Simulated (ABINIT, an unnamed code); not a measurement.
# BaS (Fm-3m): G0W0 with ABINIT, start to end, part 2 of 2

Wanted: ground state, empty states, screening and self-energy for BaS (Fm-3m).

ABINIT 10.8.3; PBE and many-body steps on it, plane waves. Known limits of the many-body steps: not at the basis limit; no spin-orbit coupling.

So far. Step 2 (Ground state): The gap is indirect, with the least direct gap 0.13 eV higher. Step 3 (Bands along the symmetry lines): The gap is 2.146 eV, as in the run before at this level.

## Step 4: Empty states on the mesh, 4×4×4 mesh, 1199 bands

Level of this step: DFT, PBE, plane waves, norm-conserving pseudopotentials (ABINIT).

The sums over transitions need many empty states on a uniform mesh; this step solves for them.

File run.abi:

```
acell 3*1.0 Angstrom
rprim 
  0.000000000000 3.193750000000 3.193750000000
  3.193750000000 0.000000000000 3.193750000000
  3.193750000000 3.193750000000 0.000000000000
ntypat 2
znucl 56 16
natom 2
typat 1 2
xred 
  0.000000000000 0.000000000000 0.000000000000
  0.500000000000 0.500000000000 0.500000000000
pp_dirpath "pseudos"
pseudos "Ba.upf, S.upf"
ecut 20
ngkpt 4 4 4
nshiftk 1
shiftk 0 0 0
kptopt 1
chksymbreak 0
irdden 1
istwfk *1
nband 1199
prtvol 0
optdriver 6
gwr_task "HDIAGO"
paral_kgb 0
occopt 1
indata_prefix "in"
outdata_prefix "out"
tmpdata_prefix "tmp"
```

Started as:

```
$ OMP_NUM_THREADS=1 mpirun -n 4 abinit run.abi > log
```

Numbers of over 12 decimals in the logs are rounded to 6 here.

Log:

```text
[banner, memory and clock lines left out]
.Version 10.8.3 of ABINIT. v10.8.2 released Aug 2026.

 Symmetries : space group Fm -3 m (#225); Bravais cF (face-center cubic)
[... echo of the input left out ...]
== DATASET  1 ==================================================================
-   mpi_nproc: 4, omp_nthreads: 1 (-1 if OMP is not activated)

--- !DatasetInfo
iteration_state: {dtset: 1, }
dimensions: {natom: 2, nkpt: 8, mband: 1199, nsppol: 1, nspinor: 1, nspden: 1, mpw: 1893, }
cutoff_energies: {ecut:  20.0, pawecutdg:  -1.0, }
electrons: {nelect:   1.60000000E+01, charge:   0.00000000E+00, occopt:   1.00000000E+00, tsmear:   1.00000000E-02, }

.Using double precision arithmetic; gwpc =  8

- Reading GS density from: in_DEN

--- Pseudopotential description ------------------------------------------------
- Ba Generated using ONCVPSP code by D. R. Hamann
- 56.00000  10.00000  171031                  znucl, zion, pspdat
12 -101130 2 -1 1958                          pspcod,pspxc,lmax,lloc,mmax
     nproj     2     2     2
  pspatm : epsatm=   26.75150155
         --- l  ekb(1:nproj) -->
             0    6.667868    0.674319
             1    5.008801    0.408242
             2    2.532546    0.415477
 pspatm: atomic psp has been read  and splines computed

- S Generated using ONCVPSP code by D. R. Hamann
- 16.00000   6.00000  171031                  znucl, zion, pspdat
12 -101130 2 -1 1146                          pspcod,pspxc,lmax,lloc,mmax
     nproj     2     2     2
  pspatm : epsatm=    9.01821529
         --- l  ekb(1:nproj) -->
             0    6.763951    0.574108
             1    3.227080    0.887329
             2   -3.547662   -0.986524
 pspatm: atomic psp has been read  and splines computed

   5.72315469E+02                                ecore*ucvol(ha*bohr**3)

 Total charge density [el/Bohr^3]
)     Maximum=    2.2007E-01  at reduced coord.    0.1667    0.8611    0.9722
)     Minimum=    4.6234E-04  at reduced coord.    0.0000    0.0000    0.0000
   Integrated=    1.6000E+01

 === KS gaps after direct diagonalization ===
 Indirect band gap semiconductor
 Fundamental gap:     2.146 (eV)
   VBM:     3.680 (eV) at k: [ 0.0000E+00,  0.0000E+00,  0.0000E+00]
   CBM:     5.827 (eV) at k: [ 5.0000E-01,  5.0000E-01,  0.0000E+00]
 Direct gap:         2.272 (eV) at k: [ 5.0000E-01,  5.0000E-01,  0.0000E+00]

== END DATASET(S) ==============================================================

 -outvars: echo values of variables after computation  --------
           etotal      0.0000000000E+00
            nband        1199
             nkpt           8
          spgroup         225
 [... the other variables as echoed above ...]

 Calculation completed.
```

This step gave:

| Item | Value |
| --- | --- |
| gap | 2.146 eV |
| k of the valence top | 0, 0, 0 |
| k of the conduction bottom | 0.5, 0.5, 0 |
| least direct gap | 2.272 eV |
| k points computed | 8 |
| lowest point of the top converged band, above the valence top | 385.0309 eV |

On this mesh the gap is 2.146 eV.

## Step 5: Screening, 4×4×4 mesh, 490 bands, screening to 283 eV

The RPA dielectric matrix is built and inverted for each q.

This step: RPA screening on PBE, plane waves, norm-conserving pseudopotentials.

run.abi, as its differences from that of step 4:

```diff
@@ -20,10 +20,11 @@
 chksymbreak 0
-irdden 1
 istwfk *1
-nband 1199
-prtvol 0
-optdriver 6
-gwr_task "HDIAGO"
-paral_kgb 0
 occopt 1
+irdwfk 1
+optdriver 3
+nband 490
+ecuteps 10.4
+inclvkb 2
+awtr 1
+symchi 1
 indata_prefix "in"
```

Log:

```text
.Version 10.8.3 of ABINIT. v10.8.2 released Aug 2026.

 Symmetries : space group Fm -3 m (#225); Bravais cF (face-center cubic)
[... echo of the input left out ...]
== DATASET  1 ==================================================================
-   mpi_nproc: 4, omp_nthreads: 1 (-1 if OMP is not activated)

--- !DatasetInfo
iteration_state: {dtset: 1, }
dimensions: {natom: 2, nkpt: 8, mband: 490, nsppol: 1, nspinor: 1, nspden: 1, mpw: 1893, }
cutoff_energies: {ecut:  20.0, pawecutdg:  -1.0, }
electrons: {nelect:   1.60000000E+01, charge:   0.00000000E+00, occopt:   1.00000000E+00, tsmear:   1.00000000E-02, }

 SCREENING: Calculation of the susceptibility and dielectric matrices

 Based on a program developped by R.W. Godby, V. Olevano, G. Onida, and L. Reining.
 Incorporated in ABINIT by V. Olevano, G.-M. Rignanese, and M. Torrent.
.Using double precision arithmetic ; gwpc =  8

[... cell and pseudopotentials left out ...]
--------------------------------------------------------------------------------

 ==== K-mesh for the wavefunctions ====
 Number of points in the irreducible wedge :     8
[... list of points left out ...]
 Together with 48 symmetry operations and time-reversal symmetry
 yields    64 points in the full Brillouin Zone.

 ==== Q-mesh for the screening function ====
 Number of points in the irreducible wedge :     8
[... list of points left out ...]
 Together with 48 symmetry operations and time-reversal symmetry
 yields    64 points in the full Brillouin Zone.

 setmesh: FFT mesh size selected  =    30x   30x   30
          total number of points  =        27000

 vcoul_init : cutoff-mode = AUXILIARY_FUNCTION
 q-points for optical limit:   1
     1)      0.000010    0.000020    0.000030

- screening: taking advantage of time-reversal symmetry
- Maximum band index for partially occupied states nbvw = 8
- Remaining bands to be divided among processors   nbcw = 482
- Number of bands treated by each node ~120

 Number of electrons calculated from density =   16.0000; Expected =   16.0000
 average of density, n =  0.036391
 r_s =    1.8720
 omega_plasma =   18.4014 [eV]

 calculating chi0 at frequencies [eV] :
  1    0.000000E+00    0.000000E+00
  2    0.000000E+00    1.840140E+01

--------------------------------------------------------------------------------
  q-point number  1        q = ( 0.000000, 0.000000, 0.000000) [r.l.u.]
--------------------------------------------------------------------------------
[... chi0 elements left out ...]
 For q-point:  0.000010 0.000020 0.000030
  dielectric constant =   4.7383
  dielectric constant without local fields =   5.5895

  Average fulfillment of the sum rule on Im[epsilon] for q-point    1 :     99.08  [%]
[... wings left out ...]
  q-point number  2        q = ( 0.250000, 0.000000, 0.000000) [r.l.u.]
--------------------------------------------------------------------------------
[... chi0 elements left out ...]
  Average fulfillment of the sum rule on Im[epsilon] for q-point    2 :    102.07  [%]

 [... 6 further q-points ...]
```

This step gave:

```yaml
eps_infinity_with_local_fields_on_this_mesh_along_the_program_s_q_direction: 4.738
the_same_without_local_fields: 5.590
plasma_frequency: 18.40 eV
plane_waves_in_the_screening_matrix: 725
```

Local fields lower ε∞ by 15 %.

## Step 6: Self-energy, 4×4×4 mesh, 490 bands, screening to 283 eV

The self-energy is evaluated for the states that the input lists, and the levels follow from it, in one-shot runs by the linearised quasiparticle equation.

This step: G0W0 on PBE, plane waves, norm-conserving pseudopotentials.

run.abi, as its differences from that of step 5:

```diff
@@ -23,8 +23,17 @@
 irdwfk 1
-optdriver 3
+optdriver 4
 nband 490
+gwcalctyp 0
+ecutsigx 20
+symsigma 1
+nkptgw 2
+kptgw 
+  0.0000000000 0.0000000000 0.0000000000
+  0.5000000000 0.5000000000 0.0000000000
+bdgw 
+  6 12
+  7 10
 ecuteps 10.4
-inclvkb 2
-awtr 1
-symchi 1
+irdscr 1
+ppmodel 1
 indata_prefix "in"
```

Log:

```text
.Version 10.8.3 of ABINIT. v10.8.2 released Aug 2026.

 Symmetries : space group Fm -3 m (#225); Bravais cF (face-center cubic)
[... echo of the input left out ...]
== DATASET  1 ==================================================================
-   mpi_nproc: 4, omp_nthreads: 1 (-1 if OMP is not activated)

--- !DatasetInfo
iteration_state: {dtset: 1, }
dimensions: {natom: 2, nkpt: 8, mband: 490, nsppol: 1, nspinor: 1, nspden: 1, mpw: 1893, }
cutoff_energies: {ecut:  20.0, pawecutdg:  -1.0, }
electrons: {nelect:   1.60000000E+01, charge:   0.00000000E+00, occopt:   1.00000000E+00, tsmear:   1.00000000E-02, }

 SIGMA: Calculation of the GW corrections

 Based on a program developped by R.W. Godby, V. Olevano, G. Onida, and L. Reining.
 Incorporated in ABINIT by V. Olevano, G.-M. Rignanese, and M. Torrent.
.Using double precision arithmetic ; gwpc =  8

[... cell and pseudopotentials left out ...]
--------------------------------------------------------------------------------

 ==== K-mesh for the wavefunctions ====
 Number of points in the irreducible wedge :     8
[... list of points left out ...]
 Together with 48 symmetry operations and time-reversal symmetry
 yields    64 points in the full Brillouin Zone.

 ==== Q-mesh for screening function ====
 Number of points in the irreducible wedge :     8
[... list of points left out ...]
 Together with 48 symmetry operations and time-reversal symmetry
 yields    64 points in the full Brillouin Zone.

 vcoul_init : cutoff-mode = AUXILIARY_FUNCTION
 q-points for optical limit:   1
     1)      0.000010    0.000020    0.000030
 setmesh: FFT mesh size selected  =    36x   36x   36
          total number of points  =        46656

 Number of electrons calculated from density =   16.0000; Expected =   16.0000
 average of density, n =  0.036391
 r_s =    1.8720
 omega_plasma =   18.4014 [eV]

 === KS Band Gaps ===
  >>>> For spin  1
   Minimum direct gap =   2.2723 [eV], located at k-point      :   0.5000  0.5000  0.0000
   Fundamental gap    =   2.1462 [eV], Top of valence bands at :   0.0000  0.0000  0.0000
                                       Bottom of conduction at :   0.5000  0.5000  0.0000
 SIGMA fundamental parameters:
 PLASMON POLE MODEL  1
 number of plane-waves for SigmaX                 1893
 number of plane-waves for SigmaC and W            725
 number of plane-waves for wavefunctions          1893
 number of bands                                   490
 number of independent spin polarizations            1
 number of spinorial components                      1
 number of k-points in IBZ                           8
 number of q-points in IBZ                           8
 number of symmetry operations                      48
 number of k-points in BZ                           64
 number of q-points in BZ                           64
 number of frequencies for dSigma/dE                 9
 frequency step for dSigma/dE [eV]                0.25
 number of omega for Sigma on real axis              0
 max omega for Sigma on real axis  [eV]           0.00
 zcut for avoiding poles [eV]                     0.10

 EPSILON^-1 parameters (SCR file):
 dimension of the eps^-1 matrix on file            725
 dimension of the eps^-1 matrix used               725
 number of plane-waves for wavefunctions          1893
 number of bands                                   490
 number of q-points in IBZ                           8
 number of frequencies                               2
 number of real frequencies                          1
 number of imag frequencies                          1

 matrix elements of self-energy operator (all in [eV])

 Perturbative Calculation

--- !SelfEnergy_ee
iteration_state: {dtset: 1, }
kpoint     : [   0.000,    0.000,    0.000, ]
spin       : 1
KS_gap     :    3.626
QP_gap     :    4.981
Delta_QP_KS:    1.355
data: !SigmaeeData |
     Band     E0 <VxcDFT>   SigX SigC(E0)      Z dSigC/dE  Sig(E)    E-E0       E
        6   3.680 -12.602 -15.738   1.530   0.767  -0.304 -13.834  -1.232   2.449
        7   3.680 -12.602 -15.738   1.530   0.767  -0.304 -13.834  -1.232   2.449
        8   3.680 -12.602 -15.738   1.530   0.767  -0.304 -13.834  -1.232   2.449
        9   7.306  -7.958  -3.979  -3.828   0.820  -0.219  -7.835   0.124   7.430
       10   7.586  -8.923  -4.509  -3.898   0.819  -0.220  -8.500   0.423   8.009
       11   7.586  -8.923  -4.509  -3.898   0.819  -0.220  -8.500   0.423   8.009
       12   7.586  -8.923  -4.509  -3.898   0.819  -0.220  -8.500   0.423   8.009

--- !SelfEnergy_ee
iteration_state: {dtset: 1, }
kpoint     : [   0.500,    0.500,    0.000, ]
spin       : 1
KS_gap     :    2.272
QP_gap     :    3.745
Delta_QP_KS:    1.473
data: !SigmaeeData |
     Band     E0 <VxcDFT>   SigX SigC(E0)      Z dSigC/dE  Sig(E)    E-E0       E
        7   3.554 -12.533 -15.726   1.572   0.766  -0.305 -13.775  -1.242   2.312
        8   3.554 -12.533 -15.726   1.572   0.766  -0.305 -13.775  -1.242   2.312
        9   5.827  -7.957  -4.168  -3.509   0.824  -0.214  -7.726   0.231   6.058
       10   9.648 -10.954  -6.025  -4.127   0.816  -0.225 -10.299   0.655  10.303

== END DATASET(S) ==============================================================
================================================================================

 -outvars: echo values of variables after computation  --------
           etotal      0.0000000000E+00
            nband         490
             nkpt           8
          spgroup         225
 [... the other variables as echoed above ...]

 Calculation completed.
```

Numbers from this step:

```yaml
g0w0_gap_on_the_points_computed: 3.609 eV
starting_gap_on_the_mesh: 2.146 eV
k_of_the_valence_top: 0, 0, 0
k_of_the_conduction_bottom: 0.5, 0.5, 0
z_at_the_valence_top: 0.767
z_at_the_conduction_bottom: 0.824
least_direct_g0w0_gap_on_the_computed_points: 3.746 eV
```

The gap on the mesh goes from 2.15 eV to 3.61 eV, a correction of +1.46 eV.

Limits: finite bands, cutoff and mesh; no spin-orbit coupling. v1 is the top filled band, c1 the lowest empty one. Levels before and after the correction, in eV, zero at the valence-band top of each column:

|  | conduction bottom | valence top |
| --- | --- | --- |
| Kohn-Sham | 2.15 | 0.00 |
| G0W0 | 3.61 | 0.00 |

|  | level | energy (eV) |
| --- | --- | --- |
| Kohn-Sham | Γ v3-v1 | 0.000 |
| Kohn-Sham | Γ c1 | 3.626 |
| Kohn-Sham | Γ c2-c4 | 3.906 |
| Kohn-Sham | (0.5 0.5 0) v2-v1 | -0.126 |
| Kohn-Sham | (0.5 0.5 0) c1 | 2.146 |
| Kohn-Sham | (0.5 0.5 0) c2 | 5.967 |
| G0W0 | Γ v3-v1 | 0.000 |
| G0W0 | Γ c1 | 4.981 |
| G0W0 | Γ c2-c4 | 5.560 |
| G0W0 | (0.5 0.5 0) v2-v1 | -0.137 |
| G0W0 | (0.5 0.5 0) c1 | 3.609 |
| G0W0 | (0.5 0.5 0) c2 | 7.854 |

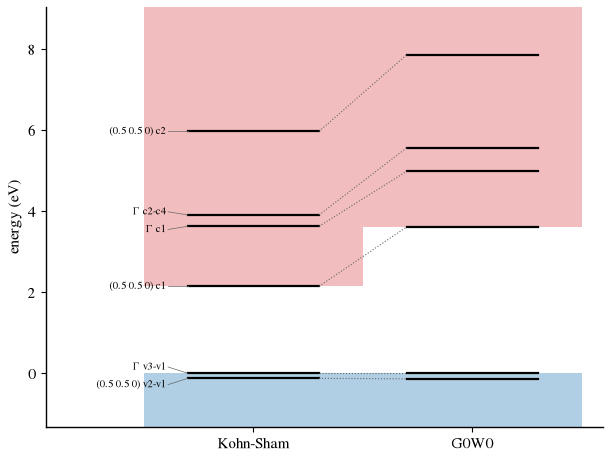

Levels before and after the correction. Shaded: valence and conduction bands.

## Step 8: What came out

```json
{
 "PBE gap": "2.15 eV, indirect",
 "G0W0 gap on the mesh": "3.61 eV",
 "GW settings": "4×4×4 mesh, 490 bands, screening to 283 eV, Godby-Needs plasmon pole",
 "known limits": "not at the basis limit; no spin-orbit coupling"
}
```

In words: G0W0 moves the gap on the mesh from 2.15 eV to 3.61 eV (+1.46 eV), with Z of 0.77 and 0.82 at the edges. Local fields lower the RPA ε∞ on this mesh from 5.59 to 4.74. Only 2 of the mesh's irreducible points were corrected, so a valley elsewhere could overtake. Bands and cutoff are finite, so the gap is not at the basis limit. The miss can reach some tenths of an eV and take either sign; the mesh is an error of its own. In the G0W0 run levels were corrected at 2 k points alone, so a gap called «on the mesh» is the least over those, and an edge elsewhere would be missed. The many-body steps are scalar-relativistic: spin-orbit coupling is not in them.

[Paths, hosts, dates, memory and timing lines, banners, echoed tables and standing remarks are left out of the program output.]

[Logs are printed without paths, hosts, clocks, repeated set-up lines and the standing remarks that a program may print on its own settings, such as how far it seeks lower states.]

[Runs of the session that timed out or met a known fault of the program may be left out.]

[Hosts, paths, dates, database ids (printed as entryN), source tags and the programs' standing remarks are cut or masked in the printed files.]

[G0W0 gaps are taken among the corrected bands and points alone; a level outside them can change the order at an edge.]

[Where the unnamed code stands beside ABINIT at settings called matched, ABINIT's density can come from a denser mesh and the files from another edition; pairs whose starting gaps differed by over 0.03 eV were left out, so agreement reads better than it is.]
